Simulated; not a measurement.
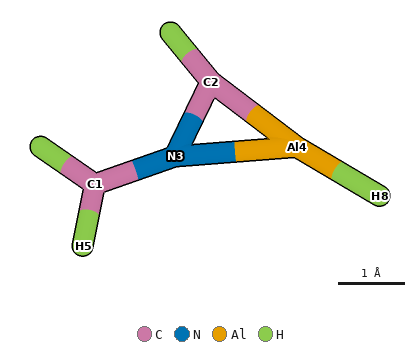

**Figure 1.** The input geometry (stick view, seen at a tilt; atoms are numbered from 1 in the order of the input). Sticks mark near contacts.

**Single-point calculation, with input and output: C₂H₄AlN**

- system: C₂H₄AlN
- method: RKS B3LYP-D4/def2-TZVPP

The geometry comes from this level: PBE0-D4/def2-TZVP.

The program's output:
```
Functional definition: B3LYP
  name "B3LYP"
  cite "Stephens, Devlin, Chabalowski & Frisch, J. Phys. Chem. 98, 11623 (1994) doi:10.1021/j100096a001"
  cite "Becke, Phys. Rev. A 38, 3098 (1988) doi:10.1103/PhysRevA.38.3098"
  cite "Lee, Yang & Parr, Phys. Rev. B 37, 785 (1988) doi:10.1103/PhysRevB.37.785"
  cite "Vosko, Wilk & Nusair, Can. J. Phys. 58, 1200 (1980) doi:10.1139/p80-159"
  parameter a0 = 0.2
  parameter ax = 0.72
  parameter ac = 0.81
  exchange = (1 - a0 - ax)*slater_x + ax*b88_x + a0*exact_x
  correlation = (1 - ac)*vwn_rpa_c + ac*lyp_c
1044 factors; their error is unknown
mean field evaluation 1: about -10214.2833 eV, gradient 6.7e1 eV
mean field evaluation 2: about -10154.1056 eV, gradient 1.5e2 eV
mean field evaluation 4: about -10225.6100 eV, gradient 8.5e0 eV
mean field evaluation 8: about -10225.7711 eV, gradient 2.0e-1 eV
mean field evaluation 16: about -10225.7767 eV, gradient 1.7e-4 eV
mean field -10225.77674053 eV, -375.7903639342 hartree, gradient 2.4e-5 eV, S^2 0.000000; 0 other end points of the search recorded, 0 dependent functions left out
reference -10225.77700136 eV, -375.7903735195 hartree; 18, 18 occupied and 173, 173 virtual orbitals, 1044 factors
Total energy: -10226.01543087 eV, -375.7991356422 hartree
```

The run was set up as follows.

The input:
```yaml
crystal:
  periodic: [false, false, false]
  atoms:
    - {symbol: C, position_ang: [-0.390514, 1.304694, -0.450280]}
    - {symbol: C, position_ang: [1.048297, -0.466369, 0.477580]}
    - {symbol: N, position_ang: [-0.106710, 0.106242, -0.062787]}
    - {symbol: Al, position_ang: [-0.219330, -1.717066, 0.337076]}
    - {symbol: H, position_ang: [-1.376110, 1.513540, -0.844033]}
    - {symbol: H, position_ang: [0.350105, 2.096785, -0.382917]}
    - {symbol: H, position_ang: [1.948186, 0.112494, 0.651712]}
    - {symbol: H, position_ang: [-1.210621, -2.927437, 0.283203]}
basis:
  gaussian: {orbitals: def2-TZVPP}
hamiltonian: {xc: {name: B3LYP}, dispersion: d4}
```

Command:
```bash
dft run in.yaml --threads 2 --pin off --events-out ev --progress --plain --max-ram 4352MiB
```

Results in brief:

| quantity | value |
| --- | --- |
| outcome | converged |
| total energy | −10226.0154 eV |
| mean-field energy | −10225.7770 eV |
| dispersion energy | −0.2384 eV |
| SCF solution under orbital rotations | stable |
| hardware | 2 threads of Intel Xeon @ 2.50GHz, 11 GiB of memory available, shared host |
| wall time | 3.9 s (CPU time 7.3 s) |
| peak memory | 0.3 GiB |
